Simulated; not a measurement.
# Li2ZrN2 (model structure) sheet: optical absorption, part 2 of 2

Aim: how much light one layer of Li2ZrN2 (model structure) absorbs, and at which energies. The structure is a model built here, which may or may not match a known phase.

DFT, PBE, plane-wave PAW, default files, scalar-relativistic, independent-particle optical response without local fields.

So far: Set-up; Relaxation.

### 3. Ground state and bands

First the ground state: is it a metal or has it a gap?

This step: DFT, PBE, plane-wave PAW, default files, scalar-relativistic, ground state.

The cell differs from the one that the last finished run ended in (c 33.125 → 19.180 Å).

input.yaml reads:

```yaml
crystal:
  lattice:
    - [5.6204857503, 9.4e-09, 0.0]
    - [-2.8102428778, 1.6224944758, 0.0]
    - [0.0, 0.0, 19.18]
  atoms:
    - { symbol: Zr, position: [0.0, 0.0, 0.5] }
    - { symbol: "N", position: [0.6666666667, 0.0, 0.5641271231] }
    - { symbol: "N", position: [0.3333333333, 0.0, 0.4358728769] }
    - { symbol: Li, position: [0.3333333333, 0.0, 0.6090903812] }
    - { symbol: Li, position: [0.6666666667, 0.0, 0.3909096188] }
kpoints:
  mp_grid: { grid: [16, 16, 1] }
  band_path:
    path:
      - [0.0, 0.0, 0.0]
      - [-0.5, 0.0, 0.0]
      - [0.0, -0.33333333, 0.0]
      - [0.0, 0.0, 0.0]
    npoints: 20
scf:
  occupations: { method: fermi_dirac, width: 0.05 }
  n_extra_bands: 9
hamiltonian:
  xc: pbe
  pseudopotentials: { kind: paw }
output:
  forces: true
  stress: true
  populations: true
  write_bands: true
  write_density: true
  write_potential: true
  elf: true
  volumetric_format: npy
```

Launch:

```sh
dft run input.yaml --threads 4 --pin off --max-ram 8192MiB --backend cpu --events-out ev --progress --plain --runs-dir out
```

Numbers of over 12 decimals in the logs are rounded to 6 here.

The log of the run:

```text
Warning: the atoms were moved onto the symmetric positions of the space group found under crystal.symmetry.tolerance 1.0e-5 (fractional; no operation is sought that the atoms, as they stand in a round, miss by more than twice it, and no atom is moved by as much as it), and the run uses the moved positions. Before a round's move an operation carried an atom to 3.24e-10 Å from where it should land, the largest such dis [...]
[...]
Crystal: 5 atoms, lattice volume = 174.906 Å³
Basis set: ecut = 420 eV, 3473 PW (Γ), exchange–correlation on 80×48×270 points (8 copies of the dense FFT grid, shifted against one another)
Bands: 23, of which v1, the nominal top of the filled ones, is band 14 counted from 1 (13 counted from 0)
Symmetry: 12 space group operations
[...]
k-points: 30 of 256
[...]
SCF iter   1: F=—  HF=-5366.410068 eV  |F-HF|=—  |Δ(HF+E_count)|=         —  Δρ=1.36e-3  dr2=4.71e-3  ethr=1.77e-3  ⟨swp⟩=6.2  Hψ=3528  notcnv=0  defer=10
[...]
SCF iter   7: F=-5366.413068 eV  HF=-5366.413068 eV  |F-HF|=1.15e-7  |Δ(HF+E_count)|=   2.78e-6  Δρ=4.66e-6  dr2=2.07e-8  ethr=3.57e-10  ⟨swp⟩=17.7  Hψ=5468  notcnv=0
SCF 1 converged in 7 iterations: F = -5366.413068 eV  dr2 = 2.07e-8
[...]
NSCF: frozen V_eff on 61 k-points
SCF converged after 7 iterations
Free energy (F): -5366.413068 eV
[...]
Internal energy: -5366.413066 eV  (E = F + TS)
E sigma→0 (E₀):  -5366.413067 eV
Entropy (-TS):   -0.000002 eV (-0.000 meV/atom)
Fermi energy:    1.637612 eV
[...]
--- Forces (eV/Å), atoms counted from 1 ---
  atom   1  Zr     0.00000000     0.00000000     0.00000000
  atom   2  N      0.00000000     0.00000000     0.00050625
  atom   3  N     -0.00000000     0.00000000    -0.00050625
  atom   4  Li    -0.00000000     0.00000000    -0.00003240
  atom   5  Li     0.00000000     0.00000000     0.00003240
  max |Σ_I F_I| component: 4.63e-18 eV/Å
--- Stress (GPa, compression-positive) ---
        0.002284       0.000000      -0.000000
        0.000000       0.002284      -0.000000
       -0.000000      -0.000000      -0.000307
  P = ⅓ Tr σ = 0.0014 GPa (0.014 kbar)
--- Band table (eV; the first three rows and the last of 30) ---
  k-point 0: bands = [... 10 lower, -1.4386, -0.2405, 1.1750, 1.1750, 2.0935, 2.5976, 3.5492, 4.2257, ... 5 higher]
  k-point 1: bands = [... 10 lower, -1.3449, 0.1104, 0.5226, 0.8497, 2.3171, 2.7426, 3.7700, 4.1771, ... 5 higher]
  k-point 2: bands = [... 10 lower, -1.2816, -0.4895, 0.0516, 0.5921, 2.9733, 3.0884, 4.3851, 4.4130, ... 5 higher]
  k-point 29: bands = [... 10 lower, -1.3441, -1.1690, 0.3234, 0.5190, 3.0912, 3.9114, 4.2192, 5.3880, ... 5 higher]
--- Löwdin populations: 5 sites ---
  site symbol       q [e]
     0     Zr     11.0851
     1      N      6.0623
     2      N      6.0623
     3     Li      2.2705
     4     Li      2.2705
  spilling = 0.008908 (of n_electrons = 28.000000)
```

Wall time 2.8 s (4 threads of Intel Xeon Platinum 8375C at 2.90GHz (Ice Lake), shared host); peak memory 0.79 GiB.

This step gave:

| Quantity | Value |
| --- | --- |
| free energy | -5366.4131 eV |
| Fermi energy | 1.638 eV |
| gap by band count | 0.9184 eV |
| electrons | 28 |
| symmetry operations | 12 |
| gap on the path | 0.9184 eV |
| least direct gap on the path | 0.9184 eV |

There is a gap, 0.92 eV on the path, so no carriers' term is needed.

Electronic bands along the path, in eV, zero at the Fermi level; v1 is the highest filled band, c1 the lowest empty one:

| point | v4 | v3 | v2 | v1 | c1 | c2 | c3 | c4 |
| --- | --- | --- | --- | --- | --- | --- | --- | --- |
| Γ | -3.08 | -1.88 | -0.46 | -0.46 | 0.46 | 0.96 | 1.91 | 2.59 |
| M | -2.97 | -2.91 | -1.31 | -1.22 | 1.35 | 4.22 | 4.74 | 4.90 |
| K | -3.56 | -2.27 | -2.27 | -2.04 | 3.15 | 3.89 | 3.89 | 5.77 |
| Γ | -3.08 | -1.88 | -0.46 | -0.46 | 0.46 | 0.96 | 1.91 | 2.59 |

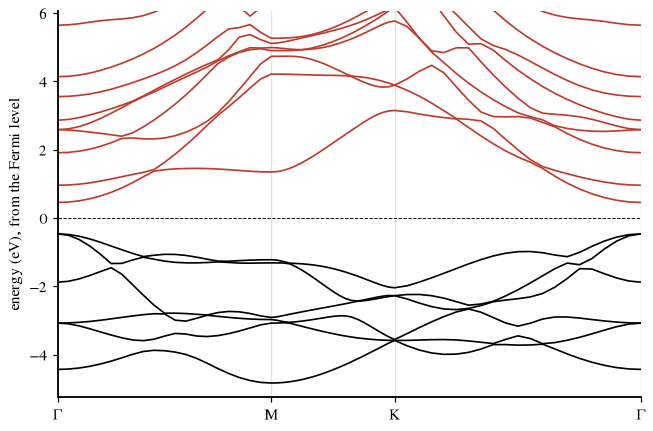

Electronic bands along the path; lines of filled and empty bands in two colours.

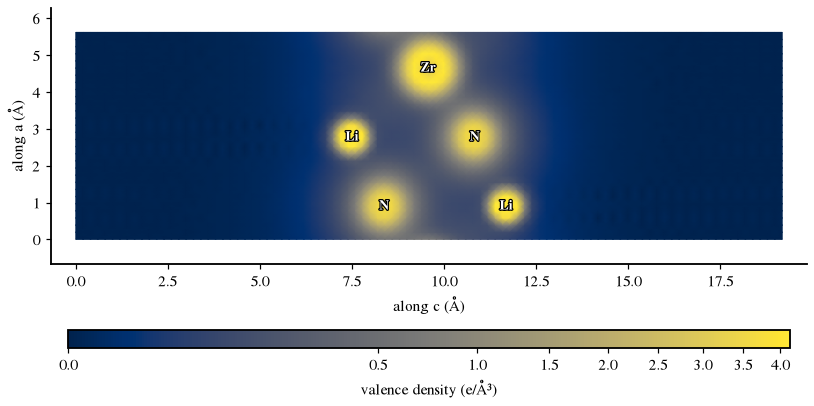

Valence density in the ca plane at fractional y = 0.000, with atoms of Zr and N and Li within 0.2 Å of it. It is the smooth field of the valence electrons, not physical close to the nuclei. The map starts off the cell's origin, so that atoms lie inside it. The colour scale is stretched toward low values.

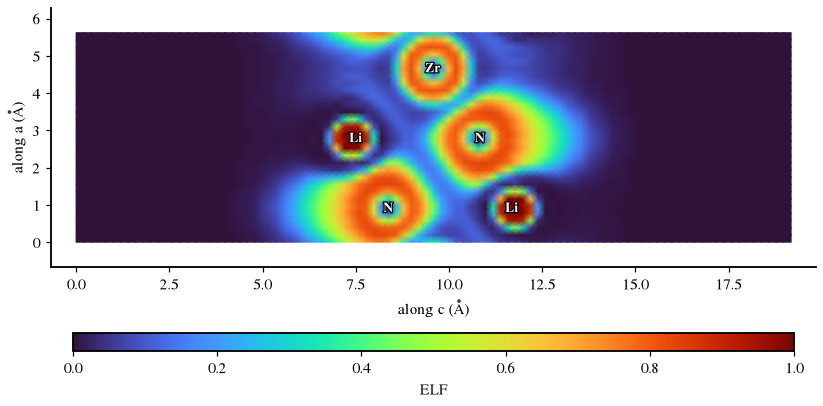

ELF in the ca plane at fractional y = 0.000, with atoms of Zr and N and Li within 0.2 Å of it. It is the smooth field of the valence electrons, not physical close to the nuclei. The map starts off the cell's origin, so that atoms lie inside it.

### 4. Spectrum

The spectrum is a sum over vertical transitions between filled and empty bands at the fixed density, so many empty bands are needed.

This step: DFT, PBE, plane-wave PAW, default files, scalar-relativistic, independent-particle optical response without local fields.

input.yaml, the sections that differ from step 3:

```yaml
kpoints:
  mp_grid: { grid: [16, 16, 1] }
scf:
  occupations: { method: fixed }
output:
  optics:
    e_range: [0, 10]
    de: 0.05
    sigma: 0.1
    nscf_kmesh: { grid: [24, 24, 1] }
    bands: { spectra_wanted_up_to: 10 }
# crystal, hamiltonian: as in step 3
```

The log of the run:

```text
[...]
Crystal: 5 atoms, lattice volume = 174.906 Å³
Basis set: ecut = 420 eV, 3473 PW (Γ)
Bands: 19, of which v1, the nominal top of the filled ones, is band 14 counted from 1 (13 counted from 0)
Symmetry: 12 space group operations
[...]
k-points: 30 of 256
[...]
SCF iter   1: F=—  HF=-5366.409979 eV  |F-HF|=—  |Δ(HF+E_count)|=         —  Δρ=1.40e-3  dr2=4.94e-3  ethr=1.77e-3  ⟨swp⟩=4.6  Hψ=2381  notcnv=0  defer=78
[...]
SCF iter  10: F=-5366.413102 eV  HF=-5366.413102 eV  |F-HF|=1.09e-11  |Δ(HF+E_count)|=    0.00e0  Δρ=1.06e-8  dr2=3.46e-13  ethr=1.00e-12  ⟨swp⟩=11.6  Hψ=2339  notcnv=0
SCF 1 converged in 10 iterations: F = -5366.413102 eV  dr2 = 3.46e-13
[...]
output.optics: what the bands over the 41 summed would add to eps1, eps2 and the energy-loss function is held between a lower and an upper bound (13 Lanczos steps). eps1, eps2 and their loss function (loss_summed_bands) are given on every row as the summed bands alone make them. Along an axis, on a row where the two bounds hold the loss function to about 1 % of the greater of itself and 0.5 % of |1/eps|, its cell (loss_completed) is given, with the completed eps1 and eps2 that it is formed of (a cell that is left empty reads nan in the table and null in the record). The two bounds hold it so along every axis on all 201 rows up to 10.000 eV. [rest of the remark cut]
SCF converged after 10 iterations
Free energy (F): -5366.413102 eV
[...]
Internal energy: -5366.413102 eV  (E = F + TS)
E sigma→0 (E₀):  -5366.413102 eV
Fermi energy:    1.174695 eV
[...]
--- Band table (eV; the first three rows and the last of 30) ---
  k-point 0: bands = [... 10 lower, -1.4389, -0.2409, 1.1747, 1.1747, 2.0919, 2.5957, 3.5508, 4.2254, ... 1 higher]
  k-point 1: bands = [... 10 lower, -1.3452, 0.1100, 0.5223, 0.8494, 2.3156, 2.7408, 3.7716, 4.1772, ... 1 higher]
  k-point 2: bands = [... 10 lower, -1.2820, -0.4898, 0.0513, 0.5917, 2.9718, 3.0869, 4.3846, 4.4145, ... 1 higher]
  k-point 29: bands = [... 10 lower, -1.3444, -1.1694, 0.3231, 0.5186, 3.0907, 3.9099, 4.2178, 5.3896, ... 1 higher]
```

It took 19 s on 4 threads; peak memory 1.3 GiB; 72 s of CPU time.

Numbers from this step:

- static polarisability along x: 3.827 Å
- onset (0.5 % absorbance, or the direct gap if higher): 2.285 eV
- strongest absorbance peak: 7.690 eV
- peak absorbance: 22.28 %
- least direct gap on the mesh: 0.9173 eV
- bands summed: 41
- spectra valid up to: 14.44 eV
- program's estimate of the k-sum error in Im epsilon: 0.08 %
- electrons in the f-sum: 16.26

The absorbance of the free sheet, E ∥ x or y has structure finer than the step of the table below, so its rows give means over 0.5 eV, whole bins alone (the curve runs from 0 to 10 eV). Peaks (eV: height): 2.75: 15.7, 7.70: 22.3, 8.65: 17.8, 9.50: 12.9.

Absorbance of the free sheet, E ∥ x or y against photon energy; means over each step:

| photon energy (eV) | absorbance of the free sheet, E ∥ x or y (%) |
| --- | --- |
| 0.5 | 2.4e-5 |
| 1.0 | 0.0254 |
| 1.5 | 0.0502 |
| 2.0 | 0.188 |
| 2.5 | 7.30 |
| 3.0 | 10.8 |
| 3.5 | 8.95 |
| 4.0 | 6.33 |
| 4.5 | 5.44 |
| 5.0 | 6.51 |
| 5.5 | 7.79 |
| 6.0 | 8.47 |
| 6.5 | 7.90 |
| 7.0 | 10.8 |
| 7.5 | 18.0 |
| 8.0 | 17.8 |
| 8.5 | 15.5 |
| 9.0 | 11.5 |
| 9.5 | 11.0 |

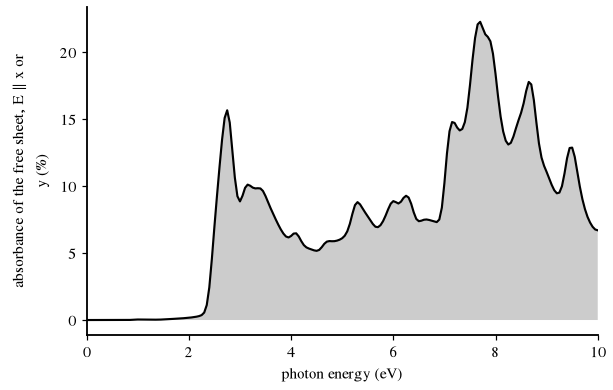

Absorbance of the free sheet, E ∥ x or y, plotted against photon energy.

The Im polarisability per area, E ∥ x or y has structure finer than the step of the table below, so its rows give means over 0.5 eV, whole bins alone (the curve runs from 0 to 10 eV). Peaks (eV: height): 2.75: 10.7, 7.70: 5.97.

Table of Im polarisability per area, E ∥ x or y by photon energy; means over each step:

| photon energy (eV) | Im polarisability per area, E ∥ x or y (Å) |
| --- | --- |
| 0.5 | 5.1e-5 |
| 1.0 | 0.0380 |
| 1.5 | 0.0509 |
| 2.0 | 0.145 |
| 2.5 | 5.01 |
| 3.0 | 6.48 |
| 3.5 | 4.45 |
| 4.0 | 2.67 |
| 4.5 | 2.01 |
| 5.0 | 2.19 |
| 5.5 | 2.43 |
| 6.0 | 2.43 |
| 6.5 | 2.08 |
| 7.0 | 2.74 |
| 7.5 | 4.68 |
| 8.0 | 4.38 |
| 8.5 | 3.43 |
| 9.0 | 2.31 |
| 9.5 | 2.06 |

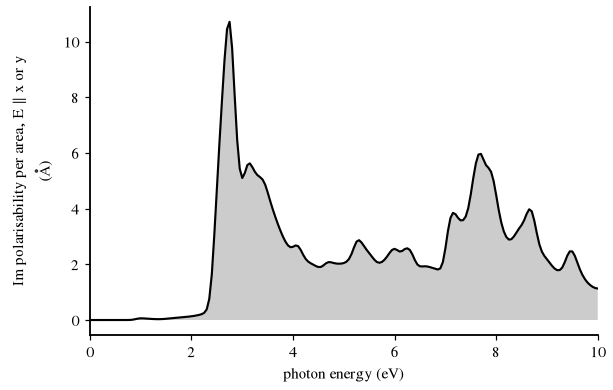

Im polarisability per area, E ∥ x or y against photon energy.

Table of Re polarisability per area, E ∥ x or y by photon energy:

| photon energy (eV) | Re polarisability per area, E ∥ x or y (Å) |
| --- | --- |
| 0 | 3.83 |
| 1 | 4.14 |
| 2 | 5.78 |
| 3 | 1.71 |
| 4 | 0.575 |
| 5 | 1.53 |
| 6 | 1.29 |
| 7 | 2.99 |
| 8 | -1.90 |
| 9 | -1.99 |
| 10 | -1.57 |

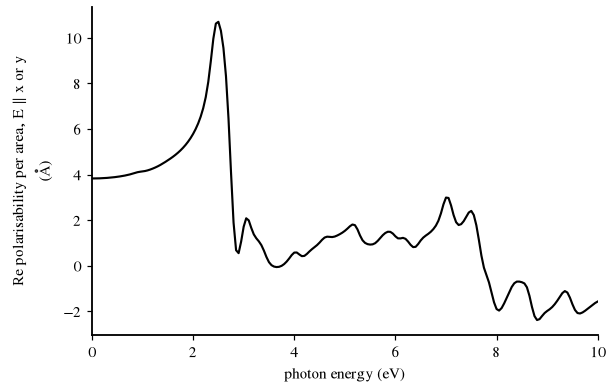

Re polarisability per area, E ∥ x or y, plotted against photon energy.

### 5. Static response with local fields

Perturbation theory gives the static response with local fields and the functional's kernel, and it needs no empty bands.

This step: DFT, PBE, plane-wave PAW, default files, scalar-relativistic, static field response by perturbation theory with local fields.

input.yaml, the sections that differ from step 4:

```yaml
crystal:
  lattice:
    - [5.6204857503, 9.4e-09, 0.0]
    - [-2.8102428778, 1.6224944758, 0.0]
    - [0.0, 0.0, 19.18]
  atoms:
    - { symbol: Zr, position: [0.0, 0.0, 0.5] }
    - { symbol: "N", position: [0.6666666667, 0.0, 0.5641271231] }
    - { symbol: "N", position: [0.3333333333, 0.0, 0.4358728769] }
    - { symbol: Li, position: [0.3333333333, 0.0, 0.6090903812] }
    - { symbol: Li, position: [0.6666666667, 0.0, 0.3909096188] }
  periodic: [true, true, false]
dielectric: {}
# kpoints, scf, hamiltonian: as in step 4
# output: removed
```

The log of the run:

```text
[...]
Warning: crystal.symmetry: narrowed to the stabiliser of the run's FFT grids — unitary ops 12 → 6. A dielectric: run reduces its k-points by its symmetry operations and, unless it solves one direction alone, fills in the field directions that it does not solve by them, which is exact only for operations that map its FFT grids onto themselves: under any other, a row that it fills in would bear another direction's share of the grids' error, or an atom's Born charges a like atom's. Excluded: 6 operations. The run can therefore solve more perturbations, solve them on more k-points, or both, and cost more. [rest of the remark cut]
[...]
Crystal: 5 atoms, lattice volume = 293.360 Å³
Basis set: ecut = 420 eV, 5831 PW (Γ), exchange–correlation on 80×80×432 points (8 copies of the dense FFT grid, shifted against one another)
Bands: 19, of which v1, the nominal top of the filled ones, is band 14 counted from 1 (13 counted from 0)
Symmetry: 12 space group operations
k-points: 73 of 256 (irreducible under 2 space group operations, time reversal used)
[...]
SCF iter   1: F=—  HF=-5366.410244 eV  |F-HF|=—  |Δ(HF+E_count)|=         —  Δρ=1.06e-3  dr2=4.98e-3  ethr=1.77e-3  ⟨swp⟩=7.2  Hψ=7282  notcnv=0  defer=213
[...]
SCF iter   9: F=-5366.413054 eV  HF=-5366.413054 eV  |F-HF|=2.27e-11  |Δ(HF+E_count)|=  7.37e-11  Δρ=1.82e-7  dr2=7.03e-11  ethr=1.00e-12  ⟨swp⟩=17.9  Hψ=10166  notcnv=0
SCF 1 converged in 9 iterations: F = -5366.413054 eV  dr2 = 7.03e-11
[...]
DFPT response loops at Γ: preconditioner auto → none (the input reference at scf.mixing.eps_inf says where Resta's filter doesn't serve); β = 0.50; Broyden in place of MSR1
── the response to a field inside a basis, on 16×16×1 k-points: an SCF that follows is theirs, and a resumed run solves both again ──
Bands: 15, of which v1, the nominal top of the filled ones, is band 14 counted from 1 (13 counted from 0)
k-points: 72 of 256 (irreducible under 2 space group operations, time reversal used)
[...]
Eigensolver: Dense (72 Hₖ)
SCF iter   1: F=—  HF=-5366.409949 eV  |F-HF|=—  |Δ(HF+E_count)|=         —  Δρ=8.80e-5  dr2=5.64e-6  ethr=1.00e-1
[...]
SCF iter   4: F=-5366.409953 eV  HF=-5366.409953 eV  |F-HF|=2.49e-9  |Δ(HF+E_count)|=   2.77e-7  Δρ=1.55e-6  dr2=7.10e-9  ethr=1.93e-9
SCF 1 converged in 4 iterations: F = -5366.409953 eV  dr2 = 7.10e-9
[...]
SCF converged after 9 iterations
Free energy (F): -5366.413054 eV
[...]
Internal energy: -5366.413054 eV  (E = F + TS)
E sigma→0 (E₀):  -5366.413054 eV
Fermi energy:    -2.282517 eV
[...]
--- Band table (eV; the first three rows and the last of 73) ---
  k-point 0: bands = [... 10 lower, -4.8962, -3.6982, -2.2825, -2.2825, -1.3569 (-1.3570°), -0.8820 (-0.8823°), 0.2007, 0.3010, ... 1 higher]
  k-point 1: bands = [... 10 lower, -4.8025, -3.3473, -2.9350, -2.6080, -1.1333 (-1.1333°), -0.7325 (-0.7327°), 0.4218, 0.4590, ... 1 higher]
  k-point 2: bands = [... 10 lower, -4.7393, -3.9471, -3.4060, -2.8655, -0.4774 (-0.4775°), -0.3765 (-0.3765°), 0.8432 (0.8183°), 1.0555, ... 1 higher]
  k-point 72: bands = [... 10 lower, -4.6269, -4.6066, -3.0809, -2.8821, -0.4061 (-0.4061°), -0.1834 (-0.1835°), 0.5068 (0.5063°), 1.3784, ... 1 higher]
  ° read free of the cell's end (the report's vacuum.weakly_bound_levels)
--- Dielectric response (ions clamped): 3 representative field directions + reference, inside a basis on a mesh of 256 k-points (Σ response iterations 18) ---
  ε∞ (high-frequency dielectric tensor):
        2.469756    -0.000000    -0.000000
       -0.000000     2.469756     0.000000
       -0.000000     0.000000     1.206655
  α∞ (the layer's polarisability for a field applied outside it; Å, Gaussian; ε∞ is over the cell's 32.169 Å):
        3.762518    -0.000000    -0.000000
       -0.000000     3.762518     0.000000
       -0.000000     0.000000     0.529028
  Born effective charges Z* (e; rows j = field, columns β = displacement):
    site 0:
         6.16476   -0.00000    0.00000
        -0.00000    6.16476   -0.00000
         0.00000   -0.00000    0.32270
    site 1:
        -3.82967    0.00000    0.00000
         0.00000   -3.82967    0.00000
         0.00000   -0.00000   -0.30573
    site 2:
        -3.82967    0.00000   -0.00000
         0.00000   -3.82967    0.00000
         0.00000   -0.00000   -0.30573
    site 3:
         0.74728   -0.00000    0.00000
        -0.00000    0.74728   -0.00000
        -0.00000    0.00000    0.14438
    site 4:
         0.74728   -0.00000    0.00000
        -0.00000    0.74728   -0.00000
        -0.00000    0.00000    0.14438
  Z* charge neutrality: 2.112e-3 e pre-enforcement
  solved inside a basis spanned on kpoints, on 16×16×1 k-points, its susceptibility summed on 16×22×1: ε∞ is read to err by 8.4e-3, Z* by 2.6e-2 e (field_mesh: kpoints solves on kpoints); Z* is corrected for what the basis lacks
```

Elapsed: 62 s, on 4 threads; peak memory 2.6 GiB.

Read-outs, printed or worked out from the files:

```
static polarisability along x : 3.763 Å
```

Polarisability per area with local fields (Å):

```
3.76 0.00 0.00
0.00 3.76 0.00
0.00 0.00 0.53
```

Diagonal elements. Born, by row:

| atom | Z*xx (e) | Z*yy (e) | Z*zz (e) |
| --- | --- | --- | --- |
| Zr1 | 6.165 | 6.165 | 0.323 |
| N2 | -3.83 | -3.83 | -0.306 |
| N3 | -3.83 | -3.83 | -0.306 |
| Li4 | 0.747 | 0.747 | 0.144 |
| Li5 | 0.747 | 0.747 | 0.144 |

The principal values of the polarisability per area with local fields are 0.53, 3.76 and 3.76 Å.

### 6. Outcome

```yaml
gap_on_the_path: 0.918 eV
least_direct_gap_on_the_path: 0.918 eV
static_polarisability_along_x: 3.83 Å
onset_0p5_absorbance_or_the_direct_gap_if_higher: 2.28 eV
strongest_absorbance_peak: 7.69 eV
peak_absorbance: 22.3 %
static_polarisability_along_x_static_response_with_local_fields: 3.76 Å
```

At this level (PBE, independent particles) the Li2ZrN2 sheet has a static in-plane polarisability of 3.83 Å (3.76 Å with local fields) and absorbs 0.4 % of green light at normal incidence. The gap on the path is direct, 0.92 eV. The absorbance passes 0.5 % only at 2.28 eV, 1.37 eV above the least direct gap: the lowest transitions are weak or forbidden for this polarisation, or few states take part. In the base run the highest peak of the absorbance is 22.3 % of normally incident light, at 7.69 eV (E ∥ x, up to 10 eV). With local fields and the functional's kernel the static response is 3.76 against 3.83 for independent particles (-2 %). In the base spectrum excitons and phonon-assisted transitions are missing, and so are local fields; PBE gaps are as a rule too small, which pulls the onset down and the polarisability up. In the base run ε includes the program's bounded estimate of what the bands above those summed add. In the base run the cell is 19.2 Å high, and the in-plane polarisability is (ε − 1) times that height over 4π; a run in another cell uses its own height.

[Logs are printed without paths, hosts, clocks, repeated set-up lines and the standing remarks that a program may print on its own settings, such as how far it seeks lower states.]

[Hosts, paths, dates, database ids (printed as entryN), source tags and the programs' standing remarks are cut or masked in the printed files.]
